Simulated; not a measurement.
# InF3 (R-3c): V_F, q = 0

Aim: the structure, spin and electronic states of V_F in InF3 (R-3c) with charge 0. The model is a cell of 64 host atoms with 1 F taken out.

Method: plane-wave PAW DFT, PBEsol; relaxation and single points of a defect supercell.

## 1. Set-up

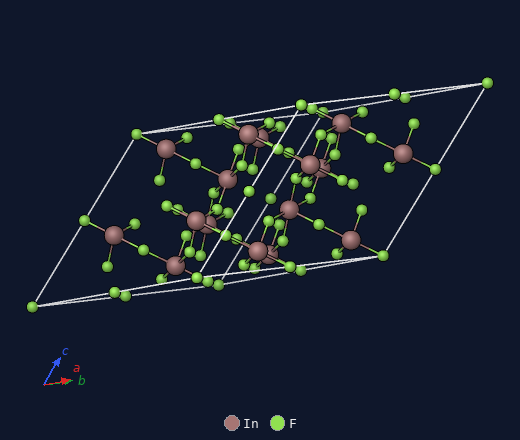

The cell as given, from a free direction (indium brown, fluorine green). Bonds to atoms that aren't drawn are left out. Some periodic images of atoms are drawn too.

The cell holds 63 atoms: 16 In and 47 F. Cell: a = 11.500 Å, b = 11.500 Å, c = 11.500 Å, α = 55.9°, β = 55.9°, γ = 55.9°. It derives from InF3 (space group R-3c). Nearest the centre at fractional (0.313, 0.437, 0.625): In10 at 2.08 Å, In56 at 2.08 Å, F18 at 2.93 Å, F12 at 2.93 Å, F11 at 2.93 Å, F35 at 2.93 Å, F15 at 2.95 Å, F29 at 2.95 Å.

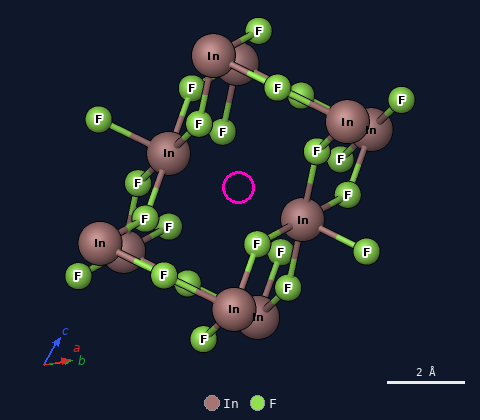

The atoms within 5 Å of the centre. A ring marks the centre wherever it is empty.

Coordinates:

```xyz
63
Lattice="5.3935 3.1140 9.6680 -5.3935 3.1140 9.6680 0.0000 -6.2279 9.6680" Properties=species:S:1:pos:R:3 pbc="T T T"
In    0.0000    0.0000    0.0000
In    0.0000    0.0000    7.2510
F     1.6810   -0.2024    8.4595
F    -1.0158   -1.3546    8.4595
F     0.6652   -1.5570    6.0425
F     1.0158    1.3546    6.0425
F    -1.6810    0.2024    6.0425
F    -0.6652    1.5570    8.4595
In    0.0000   -3.1140    4.8340
In    0.0000   -3.1140   12.0850
F     1.6810   -3.3163   13.2935
F    -1.0158   -4.4686   13.2935
F     0.6652   -4.6709   10.8765
F     1.0158   -1.7594   10.8765
F    -1.6810   -2.9116   10.8765
In   -2.6968    1.5570    4.8340
In   -2.6968    1.5570   12.0850
F    -1.0158    1.3546   13.2935
F    -3.7125    0.2024   13.2935
F    -2.0315    0.0000   10.8765
F    -1.6810    2.9116   10.8765
F    -4.3778    1.7594   10.8765
F    -3.3620    3.1140   13.2935
In   -2.6968   -1.5570    9.6680
In   -2.6968   -1.5570   16.9190
F    -1.0158   -1.7594   18.1275
F    -3.7125   -2.9116   18.1275
F    -2.0315   -3.1140   15.7105
F    -1.6810   -0.2024   15.7105
F    -4.3778   -1.3546   15.7105
F    -3.3620    0.0000   18.1275
In    2.6968    1.5570    4.8340
In    2.6968    1.5570   12.0850
F     4.3778    1.3546   13.2935
F     1.6810    0.2024   13.2935
F     3.3620    0.0000   10.8765
F     3.7125    2.9116   10.8765
F     1.0158    1.7594   10.8765
F     2.0315    3.1140   13.2935
In    2.6968   -1.5570    9.6680
In    2.6968   -1.5570   16.9190
F     4.3778   -1.7594   18.1275
F     1.6810   -2.9116   18.1275
F     3.3620   -3.1140   15.7105
F     3.7125   -0.2024   15.7105
F     1.0158   -1.3546   15.7105
F     2.0315    0.0000   18.1275
In    0.0000    3.1140    9.6680
In    0.0000    3.1140   16.9190
F     1.6810    2.9116   18.1275
F    -1.0158    1.7594   18.1275
F     0.6652    1.5570   15.7105
F     1.0158    4.4686   15.7105
F    -1.6810    3.3163   15.7105
F    -0.6652    4.6709   18.1275
In    0.0000    0.0000   14.5020
In    0.0000    0.0000   21.7530
F     1.6810   -0.2024   22.9615
F    -1.0158   -1.3546   22.9615
F     0.6652   -1.5570   20.5445
F     1.0158    1.3546   20.5445
F    -1.6810    0.2024   20.5445
F    -0.6652    1.5570   22.9615
```

The host's dielectric constants go in as inputs: (2.34, 2.34, 2.39) for the electrons alone, (6.02, 6.02, 6.89) with the ions, computed on the host (DFPT, PBEsol).

The cell's shortest repeat is 10.8 Å.

Spin is on, and the cell's moment is fixed at 1 μB.

## 2. Geometry, PBEsol

Each atom starts 0.05 Å or so off its site in a random direction: a symmetric start keeps its symmetry, and would miss off-centre moves and Jahn–Teller distortions. Forces are taken at one point at (¼, ¼, ¼). The electron count is odd, so at least one spin is unpaired; this run locks the moment at 1 μB.

q0_M1.relax/input.yaml

```yaml
crystal:
  lattice:
    - [2.69676967, 1.5569807, 4.83400227]
    - [-2.69676967, 1.5569807, 4.83400227]
    - [0.0, -3.11396139, 4.83400227]
  atoms:
    - { symbol: In, position: [0.0, 0.0, 0.0] }
    - { symbol: In, position: [0.5, 0.5, 0.5] }
    - { symbol: F, position: [0.87334069, 0.25, 0.62665931] }
    - { symbol: F, position: [0.25, 0.62665931, 0.87334069] }
    - { symbol: F, position: [0.37334069, 0.12665931, 0.75] }
    - { symbol: F, position: [0.75, 0.37334069, 0.12665931] }
    - { symbol: F, position: [0.12665931, 0.75, 0.37334069] }
    - { symbol: F, position: [0.62665931, 0.87334069, 0.25] }
  supercell: [2, 2, 2]
  defects: [{ vacancy: 15 }]
basis:
  ecutwfc: 420
  xc_grid: 2
hamiltonian:
  xc: pbesol
kpoints:
  mp_grid: { grid: [1, 1, 1], shift: [0.25, 0.25, 0.25] }
magnetization:
  spin_polarized: true
  initial_magnetization: 1
  spin_locking: { lock_magnetization: hard }
scf:
  occupations: { method: fixed }
  max_iter: 60
output:
  forces: true
  charged_corrections: { epsilon: [2.34, 2.34, 2.39], static_epsilon: [6.02, 6.02, 6.89] }
relax:
  f_tol: 0.01
  max_steps: 80
  random_displacement: { amplitude: 0.05, seed: 7770 }
checkpoint:
  write: "../q0_M1.relax.run"
  compress: false
  write_wavefunctions: true
  write_every: 100000
```

Started as:

```sh
dft run input.yaml --threads 4 --pin off --max-ram 6594MiB --backend cpu --events-out ev --progress --plain --runs-dir out
```

Numbers of over 12 decimals in the logs are rounded to 6 here.

Output:

```text
[... repeated set-up lines and file paths are left out, and long positions are rounded to six places ...]
Engine: dft, x86_64-unknown-linux-gnu
Pseudopotentials: kind: paw
Pseudopotential: In, paw, valence charge 13, recommended cutoff 420 eV (normal), In.paw
Pseudopotential: F, paw, valence charge 7, recommended cutoff 420 eV (normal), F.paw
Functional definition: PBEsol
  exchange = pbesol_x
  correlation = pbesol_c
Crystal: 63 atoms, lattice volume = 974.261 Å³
Basis set: ecut = 420 eV, 19017 PW (Γ), exchange–correlation on 160×160×160 points (8 copies of the dense FFT grid, shifted against one another)
Bands: 332, of which v1, the nominal top of the filled ones, is band 269 counted from 1 (268 counted from 0)
Symmetry: 1 space group operations
k-points: 1
Non-local potential: In, projectors of the file, l = 0: 2, l = 1: 2, l = 2: 2, l = 3: 2
Non-local potential: F, projectors of the file, l = 0: 2, l = 1: 2, l = 2: 1
PAW form: soft (Blöchl's): semilocal exchange-correlation on the pseudo side does not see the compensation charge
PAW frozen core: In, regenerated for the run's functional, and the local potential with it (the file was generated under x = pbe(κ = 0.804, μ = 0.219515), c = pbe(β = 0.066725))
PAW frozen core: F, regenerated for the run's functional, and the local potential with it (the file was generated under x = pbe(κ = 0.804, μ = 0.219515), c = pbe(β = 0.066725))
PAW one-centre angular grid: In, 590 points (default); XC on 64 Gauss nodes
PAW one-centre angular grid: F, 110 points (default); XC on 64 Gauss nodes
Initial density: superposition of atomic densities (chi_scale 0.1, normalization cell, long waves kept (reshape's long-wave potential 0.29 eV rms))
Starting moments: Σ|m| = 1 μB on 63 of 63 sites
Initial wavefunctions: pseudopotential atomic-orbital guess
Functional: x = pbesol(κ = 0.804, μ = 0.123457), c = pbesol(β = 0.046)
SCF iter   1: F=—  HF=-126082.833542 eV  |F-HF|=—  |Δ(HF+E_count)|=         —  Δρ=5.53e-2 (↑5.48e-2 ↓5.53e-2)  dr2=8.51e1  dr2_m=4.34e-2  M=1.000 μB ∫|m|=1.021 μB  β_m=0.30  ethr=3.10e-3  ⟨swp⟩=4.0  Hψ=2106  notcnv=0  defer=122
preconditioner: auto → Resta (q_TF=auto, 2.470 Å⁻¹)  ε∞=3.2  [insulator: Δε(μ)=1.285 eV  Ē_g=18.487 eV  n_scr=258 (ndim 8)  ℏωp=27.6 eV  f_vac=0.145  ε∞_Penn≈3.2]
spin=Collinear: Resta preconditioning applied to the charge; magnetization (m = ρ↑ − ρ↓) channel mixes plain (no charge-response kernel on spin).
SCF iter   2: F=—  HF=-126060.772785 eV  |F-HF|=—  |Δ(HF+E_count)|=    2.21e1  Δρ=2.86e-2 (↑2.80e-2 ↓2.86e-2)  dr2=2.53e1  dr2_m=2.20e-2  M=1.000 μB ∫|m|=1.029 μB  β_m=0.45  ethr=3.10e-3  ⟨swp⟩=2.5  Hψ=1173  notcnv=0  defer=121
SCF iter   3: F=—  HF=-126051.032231 eV  |F-HF|=—  |Δ(HF+E_count)|=    9.74e0  Δρ=7.03e-3 (↑6.79e-3 ↓7.03e-3)  dr2=2.20e0  dr2_m=3.53e-3  M=1.000 μB ∫|m|=1.042 μB  β_m=0.55  ethr=3.10e-3  ⟨swp⟩=2.0  Hψ=1085  notcnv=0  defer=118
SCF iter   4: F=—  HF=-126050.047521 eV  |F-HF|=—  |Δ(HF+E_count)|=   9.85e-1  Δρ=1.90e-3 (↑1.89e-3 ↓1.90e-3)  dr2=1.79e-1  dr2_m=2.92e-4  M=1.000 μB ∫|m|=1.054 μB  β_m=0.71  ethr=4.09e-4  ⟨swp⟩=2.5  Hψ=1079  notcnv=0  defer=123
SCF iter   5: F=—  HF=-126050.051799 eV  |F-HF|=—  |Δ(HF+E_count)|=   4.28e-3  Δρ=1.16e-3 (↑1.16e-3 ↓1.15e-3)  dr2=3.89e-2  dr2_m=1.74e-5  M=1.000 μB ∫|m|=1.059 μB  β_m=0.67  ethr=3.33e-5  ⟨swp⟩=3.0  Hψ=1056  notcnv=0  defer=123
SCF iter   6: F=—  HF=-126050.053186 eV  |F-HF|=—  |Δ(HF+E_count)|=   1.39e-3  Δρ=3.94e-4 (↑3.84e-4 ↓3.94e-4)  dr2=5.89e-3  dr2_m=4.06e-6  M=1.000 μB ∫|m|=1.059 μB  β_m=0.76  ethr=7.25e-6  ⟨swp⟩=2.5  Hψ=1090  notcnv=0  defer=123
SCF iter   7: F=—  HF=-126050.058426 eV  |F-HF|=—  |Δ(HF+E_count)|=   5.24e-3  Δρ=1.01e-4 (↑1.01e-4 ↓1.01e-4)  dr2=4.53e-4  dr2_m=7.30e-8  M=1.000 μB ∫|m|=1.059 μB  β_m=0.87  ethr=1.10e-6  ⟨swp⟩=2.0  Hψ=997  notcnv=0  defer=123
SCF iter   8: F=—  HF=-126050.058857 eV  |F-HF|=—  |Δ(HF+E_count)|=   4.31e-4  Δρ=8.83e-5 (↑8.83e-5 ↓8.83e-5)  dr2=1.91e-4  dr2_m=4.26e-8  M=1.000 μB ∫|m|=1.059 μB  β_m=0.71  ethr=8.43e-8  ⟨swp⟩=2.0  Hψ=1204  notcnv=0  defer=119
SCF iter   9: F=—  HF=-126050.058880 eV  |F-HF|=—  |Δ(HF+E_count)|=   2.30e-5  Δρ=9.78e-6 (↑9.78e-6 ↓9.49e-6)  dr2=4.29e-6  dr2_m=1.29e-8  M=1.000 μB ∫|m|=1.058 μB  β_m=0.85  ethr=3.56e-8  ⟨swp⟩=2.0  Hψ=1085  notcnv=0  defer=120
SCF iter  10: F=-126050.058896 eV  HF=-126050.058896 eV  |F-HF|=3.10e-7  |Δ(HF+E_count)|=   1.60e-5  Δρ=6.03e-6 (↑5.83e-6 ↓6.03e-6)  dr2=9.83e-7  dr2_m=5.45e-10  M=1.000 μB ∫|m|=1.058 μB  ethr=4.66e-10  ⟨swp⟩=3.5  Hψ=1657  notcnv=0
SCF 1 converged in 10 iterations: F = -126050.058896 eV  dr2 = 9.83e-7
  greatest PAW one-centre occupation: 0.993 electrons in one spin orbital (limit 2), on the In atom at site 56 (counted from 0), in its partial waves of l = 2
relax step   1: F+E_penalty+E_count = -126050.05889596 eV  Δ(F+E_penalty+E_count) = +0.000e0 eV  max|allowed force component| = 1.386e0 eV/Å  Δτ_max = 0.0000 Å  (10 SCF iters, dr2 threshold 2.50e-6 eV, accepted)
[... the SCF cycles and remarks between the steps are left out from here to the last step ...]
relax step   2: F+E_penalty+E_count = -126050.73992856 eV  Δ(F+E_penalty+E_count) = -6.810e-1 eV  max|allowed force component| = 5.406e-1 eV/Å  Δτ_max = 0.0682 Å  (5 SCF iters, dr2 threshold 1.00e-4 eV, accepted)
relax step   3: F+E_penalty+E_count = -126050.92279293 eV  Δ(F+E_penalty+E_count) = -1.829e-1 eV  max|allowed force component| = 1.270e-1 eV/Å  Δτ_max = 0.1052 Å  (7 SCF iters, dr2 threshold 1.83e-5 eV, accepted)
relax step   4: F+E_penalty+E_count = -126050.94481588 eV  Δ(F+E_penalty+E_count) = -2.202e-2 eV  max|allowed force component| = 7.482e-2 eV/Å  Δτ_max = 0.0677 Å  (8 SCF iters, dr2 threshold 1.01e-6 eV, accepted)
relax step   5: F+E_penalty+E_count = -126050.94724376 eV  Δ(F+E_penalty+E_count) = -2.428e-3 eV  max|allowed force component| = 2.173e-1 eV/Å  Δτ_max = 0.1928 Å  (10 SCF iters, dr2 threshold 3.50e-7 eV, accepted)
relax step   6: F+E_penalty+E_count = -126050.96375599 eV  Δ(F+E_penalty+E_count) = -1.651e-2 eV  max|allowed force component| = 6.261e-2 eV/Å  Δτ_max = 0.0855 Å  (6 SCF iters, dr2 threshold 1.64e-5 eV, accepted)
relax step   7: F+E_penalty+E_count = -126050.96808072 eV  Δ(F+E_penalty+E_count) = -4.325e-3 eV  max|allowed force component| = 1.703e-2 eV/Å  Δτ_max = 0.0366 Å  (8 SCF iters, dr2 threshold 3.25e-7 eV, accepted)
SCF iter   1: F=—  HF=-126050.969445 eV  |F-HF|=—  |Δ(HF+E_count)|=         —  Δρ=3.71e-4 (↑3.71e-4 ↓3.70e-4)  dr2=2.13e-3  dr2_m=3.69e-6  M=1.000 μB ∫|m|=1.091 μB  β_m=0.30  ethr=3.98e-6  ⟨swp⟩=5.0  Hψ=1478  notcnv=0  defer=123
SCF iter   2: F=—  HF=-126050.968932 eV  |F-HF|=—  |Δ(HF+E_count)|=   5.13e-4  Δρ=2.38e-4 (↑2.38e-4 ↓2.37e-4)  dr2=7.88e-4  dr2_m=1.62e-6  M=1.000 μB ∫|m|=1.091 μB  β_m=0.53  ethr=3.96e-7  ⟨swp⟩=2.0  Hψ=741  notcnv=0  defer=123
SCF iter   3: F=—  HF=-126050.968684 eV  |F-HF|=—  |Δ(HF+E_count)|=   2.48e-4  Δρ=3.60e-5 (↑3.57e-5 ↓3.60e-5)  dr2=1.43e-5  dr2_m=4.94e-8  M=1.000 μB ∫|m|=1.091 μB  β_m=0.60  ethr=1.47e-7  ⟨swp⟩=2.5  Hψ=1232  notcnv=0  defer=116
SCF iter   4: F=—  HF=-126050.968320 eV  |F-HF|=—  |Δ(HF+E_count)|=   3.64e-4  Δρ=1.40e-5 (↑1.39e-5 ↓1.40e-5)  dr2=3.81e-6  dr2_m=8.33e-9  M=1.000 μB ∫|m|=1.091 μB  β_m=0.73  ethr=2.67e-9  ⟨swp⟩=2.0  Hψ=991  notcnv=0  defer=116
SCF iter   5: F=—  HF=-126050.968321 eV  |F-HF|=—  |Δ(HF+E_count)|=   1.07e-6  Δρ=2.59e-6 (↑2.55e-6 ↓2.59e-6)  dr2=3.04e-7  dr2_m=2.58e-10  M=1.000 μB ∫|m|=1.091 μB  β_m=0.80  ethr=7.10e-10  ⟨swp⟩=2.0  Hψ=1084  notcnv=0  defer=116
SCF iter   6: F=-126050.968321 eV  HF=-126050.968321 eV  |F-HF|=3.43e-8  |Δ(HF+E_count)|=   6.86e-8  Δρ=1.72e-6 (↑1.72e-6 ↓1.72e-6)  dr2=7.65e-8  dr2_m=2.49e-11  M=1.000 μB ∫|m|=1.091 μB  ethr=1.86e-11  ⟨swp⟩=3.5  Hψ=1747  notcnv=0
SCF 8 converged in 6 iterations: F = -126050.968321 eV  dr2 = 7.65e-8
relax step   8: F+E_penalty+E_count = -126050.96832118 eV  Δ(F+E_penalty+E_count) = -2.405e-4 eV  max|allowed force component| = 6.997e-3 eV/Å  Δτ_max = 0.0071 Å  (6 SCF iters, accepted)
NSCF: frozen V_eff on 1 k-points
the band table was solved once a step of the walk had ended and its energy, with any forces and stress, was formed, with the checks that follow a solve (2697 applications of the Hamiltonian). They found nothing against the state; [...]
SCF converged after 6 iterations
Stability checked in part: among states of this total moment the steps that led to this state did not find it unstable. No probe was made; neither looks for a lower state of another moment (fixed_total_moment; see scf.lower_state_search)
Magnetization: 1.0000 μB (269.0000 up, 268.0000 down)
Absolute magnetization: 1.0441 μB (∫|ρ↑−ρ↓|, with the PAW one-centre terms)
Spin contamination: 0.0003 ħ² per cell (⟨S²⟩ above its minimum at these occupations)
Per-site moments (μB) at R_I (Å): [(0.00535771, 0.852250), (0.00599094, 0.859039), (0.00374425, 0.855977), [... 60 left out ...]
Free energy (F): -126050.968321 eV
Harris-Foulkes:  -126050.968321 eV  (|F-HF|=3.43e-8)
Internal energy: -126050.968321 eV  (E = F + TS)
E sigma→0 (E₀):  -126050.968321 eV
Fermi energy:    4.931473 (↑ 4.931473, ↓ 0.873460) eV
--- Per-component energies (eV) ---
  E_band       = -3403.483522
  E_kinetic    = 13591.615212
  E_local      = -52940.167949  (includes V_loc(G=0)·N_el)
  E_nonlocal   = 9451.670879
  E_hartree    = 20453.687509
  E_xc         = -7045.316964
  E_vxc        = -6284.800218  (∫ρ·V_xc dr)
  E_paw        = -74574.607104  (= ΣΔE_a)
  E_vpaw       = -8129.282152  (= ΣTr[D̂ρ^β])
  E_aug_tail   = 0.095988  (compensation charges beyond the density's cutoff)
  E_ewald      = -34993.715136
  E_core_change = 5.769244  (= ΣΔE_core)
  E_smearing   = -0.000000  (= −TS)
  E_closure    = 0.000000  (closes the sum)
  Σ components = -126050.968321   (vs F -126050.968321, Δ=0.00e0)
--- Forces (eV/Å), atoms counted from 1 ---
  atom   1  In    -0.00035563     0.00298356    -0.00230560
  atom   2  In     0.00069113    -0.00208183     0.00426841
  [... 7 atoms left out ...]
  atom  10  In     0.00564765     0.00222041    -0.00699717
  atom  11  F     -0.00178888    -0.00038263     0.00040792
  atom  12  F      0.00248632     0.00302201    -0.00218721
  [... 1 atom left out ...]
  atom  14  F     -0.00286964    -0.00360635     0.00501255
  atom  15  F     -0.00030817     0.00138909     0.00315316
  [... 2 atoms left out ...]
  atom  18  F     -0.00288852     0.00149269    -0.00255404
  [... 10 atoms left out ...]
  atom  29  F     -0.00310286    -0.00170112    -0.00049854
  [... 5 atoms left out ...]
  atom  35  F     -0.00010190     0.00018915    -0.00120005
  [... 10 atoms left out ...]
  atom  46  F      0.00114924     0.00028229    -0.00033557
  [... 9 atoms left out ...]
  atom  56  In     0.00426840    -0.00668136     0.00287847
  [... 7 atoms left out ...]
  max |Σ_I F_I| component: 2.14e-5 eV/Å
--- Band table (eV) ---
  k-point 0 ↑: bands = ["-19.4015", "-19.3477", "-19.2456", "-19.1936", [... 324 left out ...] "14.4949", "14.5476", "14.6984", "14.7996"]
  k-point 0 ↓: bands = ["-19.3904", "-19.3360", "-19.2318", "-19.1772", [... 324 left out ...] "14.5221", "14.5774", "14.7401", "14.8306"]
--- Relaxed structure (8 steps of the walk, 8 accepted, 0 SCFs on fresh bases) ---
  F+E_penalty+E_count = -126050.96832118 eV   max|allowed force component| = 6.997e-3 eV/Å
  atoms:
    - { symbol: In, position: [-0.004624, -0.004794, 0.005848] }
    - { symbol: In, position: [0.248332, 0.251975, 0.250018] }
    [... 7 atoms left out ...]
    - { symbol: In, position: [0.245731, 0.226860, 0.763648] }
    - { symbol: F, position: [0.435529, 0.136454, 0.810087] }
    - { symbol: F, position: [0.130415, 0.319013, 0.926458] }
    [... 1 atom left out ...]
    - { symbol: F, position: [0.376546, 0.187300, 0.564179] }
    - { symbol: F, position: [0.072072, 0.378693, 0.682697] }
    [... 2 atoms left out ...]
    - { symbol: F, position: [0.431207, 0.619648, 0.323571] }
    [... 10 atoms left out ...]
    - { symbol: F, position: [0.371549, 0.678049, 0.567202] }
    [... 5 atoms left out ...]
    - { symbol: F, position: [0.613806, 0.314722, 0.439787] }
    [... 10 atoms left out ...]
    - { symbol: F, position: [0.562891, 0.373664, 0.685640] }
    [... 9 atoms left out ...]
    - { symbol: In, position: [0.523540, 0.504529, 0.486123] }
    [... 7 atoms left out ...]
```

Wall time 2.9 min (4 threads of Intel Xeon Platinum 8488C (Sapphire Rapids), shared host); peak memory 3.6 GiB.

The steps of the relaxation:

```
step  energy less that of the first step (eV)  largest force component (eV/Å)
   1                                   0.0000                          1.3863
   2                                  -0.6810                          0.5406
   3                                  -0.8639                          0.1270
   4                                  -0.8859                          0.0748
   5                                  -0.8883                          0.2173
   6                                  -0.9049                          0.0626
   7                                  -0.9092                          0.0170
   8                                  -0.9094                          0.0070
```

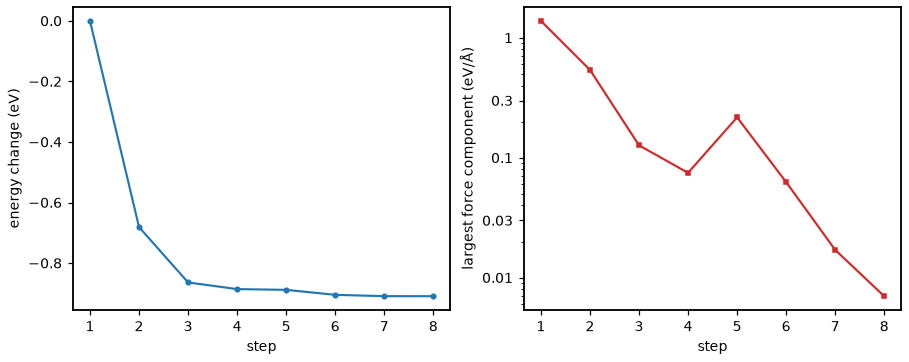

Energy and largest force along the relaxation.

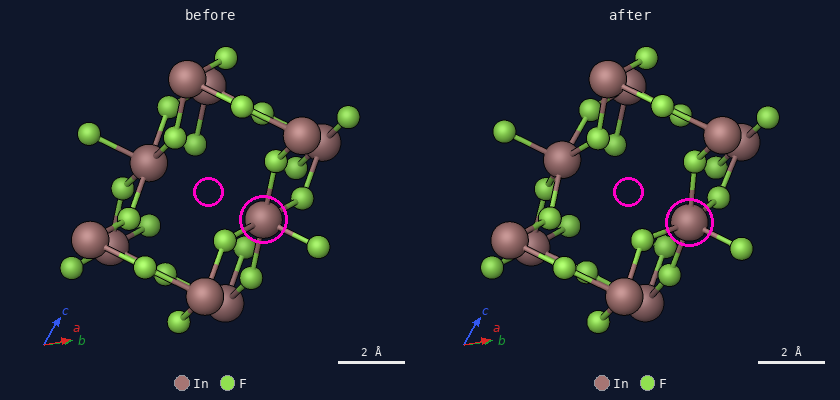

Before and after: the atoms that start within 5 Å of the centre. In56, which moves most, is ringed if it is among them. A ring with no atom in it marks the empty centre.

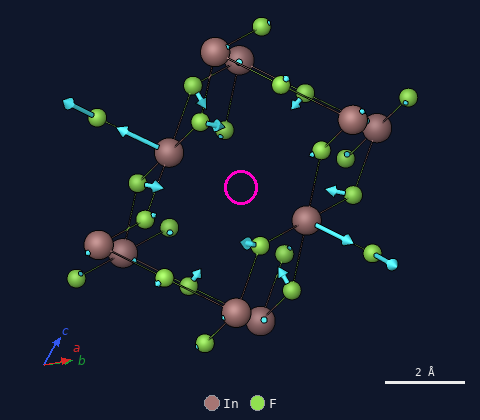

Displacements in the relaxation from the typed sites near the centre, exaggerated, the mean shift taken out; the longest in the cell stands for 0.24 Å. A ring marks the centre wherever it is empty.

The atoms that moved most (Å, from the sites as typed, ahead of the random displacement, the mean shift of all atoms taken out):

```
atom      dx      dy      dz  length
In56   0.104   0.173   0.136   0.243
In10   0.103  -0.172  -0.135   0.241
 F52   0.189   0.114   0.084   0.236
 F13   0.188  -0.113  -0.083   0.235
 F55  -0.155   0.000   0.000   0.155
 F50  -0.020   0.081   0.072   0.110
 F27  -0.020  -0.080  -0.072   0.110
 F11  -0.067   0.051   0.067   0.107
```

The largest force component ends at 0.0070 eV/Å, within the tolerance of 0.01 eV/Å. The energy fell by 0.91 eV, counted from the randomly displaced start.

Neighbours of the ideal centre at the end:

```
atom  distance (Å)
In10         2.318
In56         2.323
 F12         2.835
 F18         2.836
 F15         2.846
 F11         2.848
 F29         2.848
 F35         2.849
```

(Continued in part 2 of 2.)

[Logs are printed without paths, hosts, clocks, repeated set-up lines and the standing remarks that a program may print on its own settings, such as how far it seeks lower states.]

[Hosts, paths, dates, database ids (printed as entryN), source tags and the programs' standing remarks are cut or masked in the printed files.]

[A defect's name tells the site on which it was built; relaxed atoms can leave that site.]

[For some hosts the program warned that the k-mesh of the response run may be too coarse for force constants and the static dielectric constant; such warnings are not shown here.]
